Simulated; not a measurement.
# Single-point calculation, with input and output: BaTiO$_{3}$

- system: BaTiO$_{3}$ (P1, 10 atoms in the cell)
- method: DFT r2SCAN, scalar-relativistic, plane waves, PAW, no spin polarisation

The structure derives from an entry of the Crystallography Open Database. It belongs to a series of runs on one base structure; here: a zone-boundary wave of random shape, sigma 0.05 A. Figures and captions count atoms from 1; the log counts them from 0 in places.

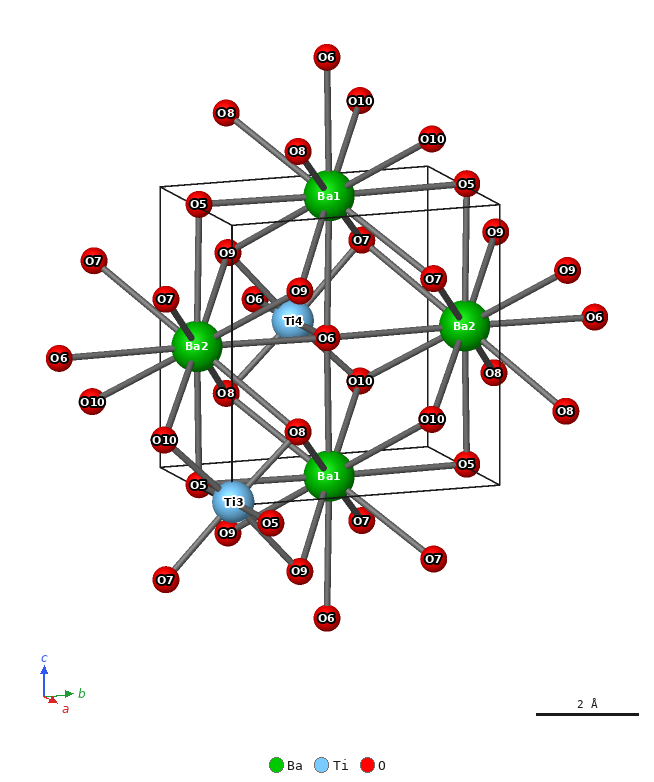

**Figure 1.** The input geometry (ball-and-stick view of the cell of the calculation, seen slightly off an axis; bonded neighbours outside the cell are drawn too; atoms are numbered from 1 in the order of the input). An atom can appear more than once, as a periodic image.

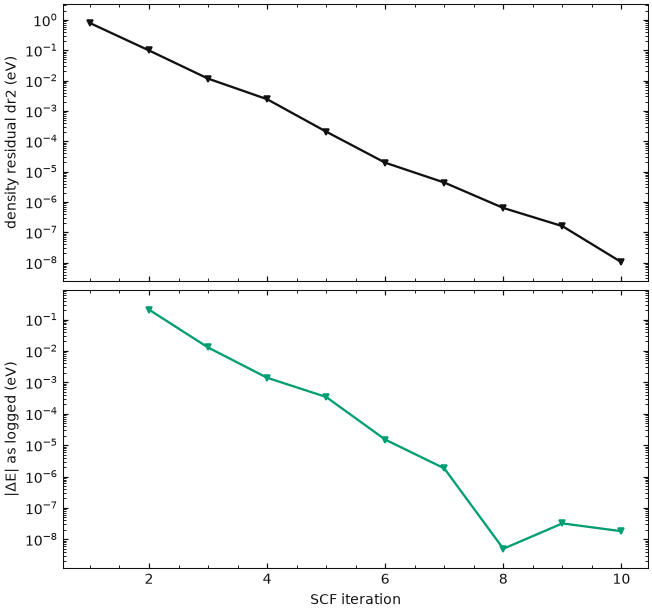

**Figure 2.** Convergence of the self-consistent field: density residual dr2 and size of the energy change against the SCF iteration. The residual falls at every step.

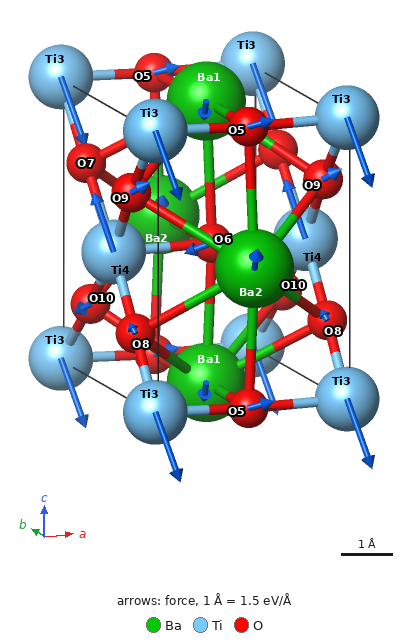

**Figure 3.** Forces on the atoms as blue arrows (ball-and-stick view of the cell of the calculation, seen slightly off an axis; atoms are numbered from 1 in the order of the input); the smallest are left out. The largest act on Ti3 (2.24 eV/Å); Ti4 (1.89 eV/Å); O6 (0.92 eV/Å); Ba2 (0.88 eV/Å), among others. The geometry is not a stationary point of this energy.

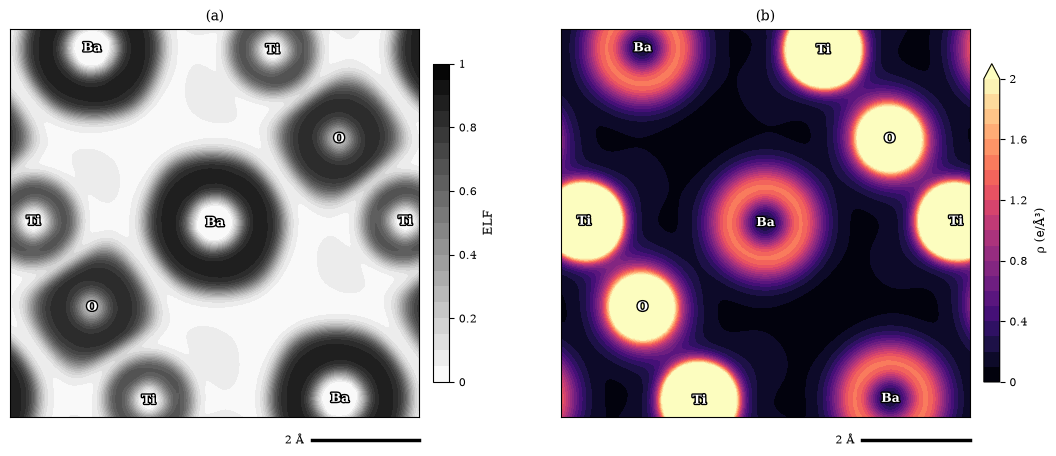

**Figure 4.** (a) electron localisation function; (b) valence electron density on the (111) plane of the conventional cell. Ti–O (1.93 Å): the density is about 0.74 e/Å³ at the midpoint; the ELF is about 0.20 at the midpoint. Ti–O (2.03 Å): ρ is about 0.58 e/Å³ halfway; the ELF is about 0.20 at the midpoint. Away from the nuclei the density in this plane falls to 0.03 e/Å³ at its lowest. The strong features right at Ba and Ti lie inside the PAW spheres (semicore, d or f shells) and say nothing about bonding. In a PAW calculation such maps are meaningful between the atoms, not at the nuclei.

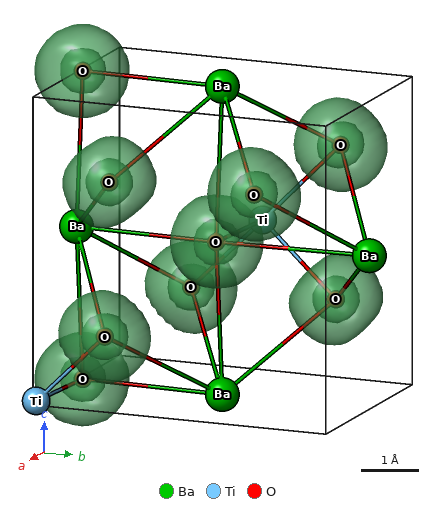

**Figure 5.** Isosurface of the ELF at 0.75 (green), seen slightly off an axis. Core shells and regions of very low density are left out. Sticks mark near contacts. The outline is the cell set on symmetry axes. Profiles from the grid: Ti–O (1.89 Å): the ELF is about 0.20 at the midpoint. Ba–O (2.72 Å): the ELF is about 0.15 at the midpoint (a contact without a shared pair).

The input and output of the run follow.

The input
```yaml
crystal:
  lattice:
    - [-3.9940382571, 0.0, 0.0]
    - [0.0, 3.9940382571, 3.9940382571]
    - [0.0, 3.9940382571, -3.9940382571]
  atoms:
    - { symbol: Ba, position: [0.4963475588, 0.4978295976, 0.000224436] }
    - { symbol: Ba, position: [0.5036524412, 0.0021704024, 0.499775564] }
    - { symbol: Ti, position: [-0.0109176512, 0.0075533176, 1.0120224371] }
    - { symbol: Ti, position: [0.0109176512, 0.4924466824, 0.4879775629] }
    - { symbol: O, position: [0.4798118313, 0.0164405285, 0.0022753319] }
    - { symbol: O, position: [0.5201881687, 0.4835594715, 0.4977246681] }
    - { symbol: O, position: [0.9967878868, 0.7540812081, 0.7541505303] }
    - { symbol: O, position: [1.0032121132, 0.2459187919, 0.2458494697] }
    - { symbol: O, position: [0.986724632, 0.2569098679, 0.7449334593] }
    - { symbol: O, position: [1.013275368, 0.7430901321, 0.2550665407] }
basis:
  ecutwfc: 500
kpoints:
  mp_grid: { grid: [6, 4, 4] }
hamiltonian:
  xc: r2scan
scf:
  occupations: { method: gaussian, width: 0.05 }
output:
  forces: true
  stress: true
  eigenvalues: true
  write_density: true
  write_potential: true
  elf: true
  volumetric_format: npy
```

Run as:
```bash
dft run input.yaml --threads 2 --pin off --max-ram 5120MiB --backend cpu --events-out ev --progress --plain --runs-dir out
```

Log
```
Engine: dft, aarch64-unknown-linux-gnu
Pseudopotentials: kind: paw
Pseudopotential: Ba, paw, valence charge 10, recommended cutoff 500 eV (meta_gga), Ba.paw
Pseudopotential: Ti, paw, valence charge 12, recommended cutoff 500 eV (meta_gga), Ti.paw
Pseudopotential: O, paw, valence charge 6, recommended cutoff 500 eV (meta_gga), O.paw
Functional definition: r2SCAN
  parameter k0 = 0.174
  parameter k1 = 0.065
  parameter a1 = 4.9479
  exchange = r2scan_x(k0 = k0, k1 = k1, a1 = a1)
  correlation = r2scan_c
Crystal: 10 atoms, lattice volume = 127.429 Å³
Basis set: ecut = 500 eV, 3275 PW (Γ), exchange–correlation on 120×180×180 points (64 copies of the dense FFT grid, shifted against one another)
Bands: 50, of which v1, the nominal top of the filled ones, is band 40 counted from 1 (39 counted from 0)
Symmetry: 1 space group operations
Space group: P1 (ITA 1), of the structure as read, at distance tolerance 5.0e-5 Å
k-points: 52 of 96 (time reversal used)
Non-local potential: Ba, projectors of the file, l = 0: 3, l = 1: 2, l = 2: 2, l = 3: 2
Non-local potential: Ti, projectors of the file, l = 0: 3, l = 1: 2, l = 2: 3, l = 3: 1
Non-local potential: O, projectors of the file, l = 0: 2, l = 1: 2, l = 2: 1
PAW form: soft (Blöchl's): semilocal exchange-correlation on the pseudo side does not see the compensation charge
PAW frozen core: Ba, regenerated for the run's functional (the file was generated under x = pbe(κ = 0.804, μ = 0.2195149727645171), c = pbe(β = 0.06672455060314922))
PAW frozen core: Ti, regenerated for the run's functional (the file was generated under x = pbe(κ = 0.804, μ = 0.2195149727645171), c = pbe(β = 0.06672455060314922))
PAW frozen core: O, regenerated for the run's functional (the file was generated under x = pbe(κ = 0.804, μ = 0.2195149727645171), c = pbe(β = 0.06672455060314922))
PAW one-centre angular grid: Ba, 302 points (default); XC on 160 Gauss nodes
PAW one-centre angular grid: Ti, 590 points (default); XC on 160 Gauss nodes
PAW one-centre angular grid: O, 302 points (default); XC on 160 Gauss nodes
Initial density: superposition of atomic densities (neutral atoms: chi_scale 0, normalization atom), corrected by the library's trained network
Initial wavefunctions: pseudopotential atomic-orbital guess
Functional: x = r2scan, c = r2scan; τ floored in thin density (d = 2e-4 eV/Å³)
SCF iter   1: F=—  HF=-20367.063162 eV  |F-HF|=—  |Δ(HF+E_count)|=         —  Δρ=2.22e-2  dr2=7.87e-1  dr2_τ=4.94e-1  ethr=1.77e-3  ⟨swp⟩=7.1  Hψ=11267  notcnv=0  defer=3
preconditioner: auto → Resta (q_TF=auto, 2.525 Å⁻¹)  ε∞=5.1  [insulator: Δε(μ)=2.482 eV  Ē_g=12.922 eV  σ=0.050 eV  W_gap=1.00  n_scr=38 (ndim 8)  ℏωp=26.3 eV  f_vac=0.000  D(μ)=0.00/eV (n_scr^D=0)  ε∞_Penn≈5.1]
SCF iter   2: F=—  HF=-20367.270504 eV  |F-HF|=—  |Δ(HF+E_count)|=   2.07e-1  Δρ=1.13e-2  dr2=9.83e-2  dr2_τ=4.22e-2  ethr=9.84e-4  ⟨swp⟩=3.9  Hψ=5680  notcnv=0  defer=118
SCF iter   3: F=—  HF=-20367.257578 eV  |F-HF|=—  |Δ(HF+E_count)|=   1.29e-2  Δρ=3.68e-3  dr2=1.16e-2  dr2_τ=8.65e-4  ethr=1.23e-4  ⟨swp⟩=2.0  Hψ=3821  notcnv=0  defer=118
SCF iter   4: F=—  HF=-20367.256176 eV  |F-HF|=—  |Δ(HF+E_count)|=   1.40e-3  Δρ=1.61e-3  dr2=2.43e-3  dr2_τ=3.67e-4  ethr=1.45e-5  ⟨swp⟩=2.0  Hψ=4319  notcnv=0  defer=118
SCF iter   5: F=—  HF=-20367.255834 eV  |F-HF|=—  |Δ(HF+E_count)|=   3.42e-4  Δρ=4.43e-4  dr2=2.07e-4  dr2_τ=2.30e-5  ethr=3.03e-6  ⟨swp⟩=2.0  Hψ=3777  notcnv=0  defer=118
SCF iter   6: F=—  HF=-20367.255819 eV  |F-HF|=—  |Δ(HF+E_count)|=   1.50e-5  Δρ=1.39e-4  dr2=1.96e-5  dr2_τ=3.63e-6  ethr=2.59e-7  ⟨swp⟩=2.0  Hψ=4017  notcnv=0  defer=118
SCF iter   7: F=—  HF=-20367.255820 eV  |F-HF|=—  |Δ(HF+E_count)|=   1.82e-6  Δρ=5.81e-5  dr2=4.35e-6  dr2_τ=3.36e-7  ethr=2.45e-8  ⟨swp⟩=2.1  Hψ=3697  notcnv=0  defer=118
SCF iter   8: F=—  HF=-20367.255820 eV  |F-HF|=—  |Δ(HF+E_count)|=   4.99e-9  Δρ=2.25e-5  dr2=6.31e-7  dr2_τ=7.85e-8  ethr=5.44e-9  ⟨swp⟩=2.0  Hψ=3938  notcnv=0  defer=118
SCF iter   9: F=—  HF=-20367.255821 eV  |F-HF|=—  |Δ(HF+E_count)|=   3.21e-8  Δρ=1.08e-5  dr2=1.59e-7  dr2_τ=1.10e-8  ethr=1.25e-10  ⟨swp⟩=14.7  Hψ=19381  notcnv=0
SCF iter  10: F=-20367.255820 eV  HF=-20367.255820 eV  |F-HF|=7.90e-9  |Δ(HF+E_count)|=   1.81e-8  Δρ=2.84e-6  dr2=1.03e-8  dr2_τ=7.06e-10  ethr=1.25e-10  ⟨swp⟩=8.0  Hψ=14580  notcnv=0
SCF 1 converged in 10 iterations: F = -20367.255820 eV  dr2 = 1.03e-8
  greatest PAW one-centre occupation: 0.999 electrons in one spin orbital (limit 2), on the Ti atom at site 3 (counted from 0), in its partial waves of l = 0
SCF converged after 10 iterations
Free energy (F): -20367.255820 eV
Harris-Foulkes:  -20367.255820 eV  (|F-HF|=7.90e-9)
Internal energy: -20367.255820 eV  (E = F + TS)
E sigma→0 (E₀):  -20367.255820 eV
Fermi energy:    11.285481 eV
--- Per-component energies (eV) ---
  E_band       = -340.948153
  E_kinetic    = 1949.117076
  E_local      = -4188.095661  (includes V_loc(G=0)·N_el)
  E_nonlocal   = 398.970085
  E_hartree    = 1638.212837
  E_xc         = -951.171973
  E_vxc        = -1209.141978  (∫ρ·V_xc dr)
  E_paw        = -13569.989393  (= ΣΔE_a)
  E_vpaw       = -641.690415  (= ΣTr[D̂ρ^β])
  E_aug_tail   = 0.006162  (compensation charges beyond the density's cutoff)
  E_vtau       = 73.461264  (kinetic-family band-sum trace: ∫τ·v_τ [+ j·A + Jᵃ·Aᵃ] dr)
  E_ewald      = -5643.747227
  E_core_change = -0.557728  (= ΣΔE_core)
  E_smearing   = -0.000000  (= −TS)
  E_closure    = 0.000000  (closes the sum)
  Σ components = -20367.255820   (vs F -20367.255820, Δ=0.00e0)
--- Forces (eV/Å), atoms counted from 1 ---
  atom   1  Ba    -0.09818350    -0.12796027     0.85511299
  atom   2  Ba     0.08472489     0.13786634    -0.86112809
  atom   3  Ti    -0.43883680    -2.08453835     0.67742929
  atom   4  Ti     0.42307575     1.66460223    -0.78207869
  atom   5  O     -0.67236360    -0.11512548    -0.45430837
  atom   6  O      0.73898291     0.04578195     0.54381071
  atom   7  O     -0.07153053     0.04194187     0.03449317
  atom   8  O      0.11775712     0.38041504    -0.04535445
  atom   9  O     -0.44965345    -0.03386484    -0.55752313
  atom  10  O      0.36602535     0.09087877     0.58954417
  max |Σ_I F_I| component: 2.73e-6 eV/Å
--- Stress (GPa, compression-positive) ---
        0.388530       0.050508       0.160122
        0.050508       2.032610       0.247118
        0.160122       0.247118       0.744483
  P = ⅓ Tr σ = 1.0552 GPa (10.552 kbar)
--- Band table (eV; the first three rows and the last of 52) ---
  k-point 0: bands = ["-48.7867", "-48.6861", "-23.9928", "-23.9580", "-23.9309", "-23.8698", "-23.8674", "-23.8318", "-15.2034", "-14.9750", "-7.9415", "-7.4549", "-7.4437", "-7.2259", "-6.8832", "-6.5692", "-0.0596", "-0.0312", "0.0171", "0.0279", "0.0371", "0.4172", "5.6539", "5.9776", "6.0135", "7.0967", "7.3594", "7.7870", "7.8402", "7.9003", "8.3074", "8.8506", "8.9649", "9.0666", "9.2093", "9.2252", "9.7700", "9.9990", "10.0394", "10.3020", "12.2690", "12.2893", "12.3103", "13.9923", "14.0263", "14.3575", "14.4113", "14.4948", "15.3434", "15.8017"]
  k-point 1: bands = ["-48.7867", "-48.6861", "-23.9900", "-23.9542", "-23.9306", "-23.8736", "-23.8712", "-23.8319", "-15.1652", "-15.0019", "-7.9557", "-7.5795", "-7.4313", "-7.2095", "-6.8584", "-6.5684", "-0.0339", "0.0123", "0.0545", "0.1266", "0.1797", "0.3506", "5.8875", "6.2203", "6.3189", "7.1446", "7.3497", "7.5043", "7.7043", "7.8224", "8.4385", "8.5264", "8.7875", "8.8453", "8.9064", "9.1921", "9.3588", "9.5703", "9.7999", "10.1599", "12.5311", "12.6213", "12.7768", "13.7817", "13.8388", "14.2517", "14.6176", "14.9837", "15.3381", "16.3356"]
  k-point 2: bands = ["-48.7867", "-48.6861", "-23.9871", "-23.9501", "-23.9301", "-23.8783", "-23.8749", "-23.8319", "-15.0928", "-15.0628", "-7.9751", "-7.6657", "-7.4350", "-7.1925", "-6.8470", "-6.5715", "-0.0264", "0.0128", "0.1737", "0.2153", "0.2887", "0.3233", "6.2212", "6.5636", "6.8016", "7.0080", "7.2128", "7.4019", "7.5992", "7.7580", "7.8298", "8.4419", "8.5090", "8.7491", "8.9037", "8.9411", "9.1517", "9.3224", "9.4591", "10.0342", "12.9697", "13.1036", "13.3575", "13.3936", "13.4695", "13.8167", "14.8971", "15.0762", "16.3464", "16.6294"]
  k-point 51: bands = ["-48.7857", "-48.6851", "-23.9921", "-23.9886", "-23.9559", "-23.8896", "-23.8665", "-23.8630", "-14.9911", "-14.9625", "-7.8559", "-7.5162", "-7.0642", "-7.0207", "-6.9104", "-6.6342", "-0.0901", "-0.0451", "-0.0286", "0.0084", "0.4096", "0.4181", "5.6425", "5.7124", "5.9857", "6.0307", "6.0768", "6.1198", "7.2151", "7.4112", "7.4383", "7.4508", "8.3590", "8.4818", "9.1397", "9.2051", "9.2658", "9.3987", "10.0947", "10.1633", "13.9449", "13.9561", "13.9863", "14.0724", "14.4374", "14.4668", "15.2239", "15.3383", "18.2904", "18.3413"]
```

Key numbers

| quantity | value |
| --- | --- |
| outcome | converged |
| space group (tolerance 0.01 Å) | P1 (1) |
| electrons treated | 80 |
| free energy | −20367.2558 eV |
| Fermi energy | 11.285 eV |
| gap on the k-point mesh | 1.97 eV |
| pressure | 1.06 GPa |
| largest force (length of the vector) | 2.235 eV/Å |
| hardware | 2 threads of Arm Neoverse V2, 24 GiB of memory available, shared host |
| wall time | 64 s (CPU time 2.1 min) |
| peak memory | 0.75 GiB |
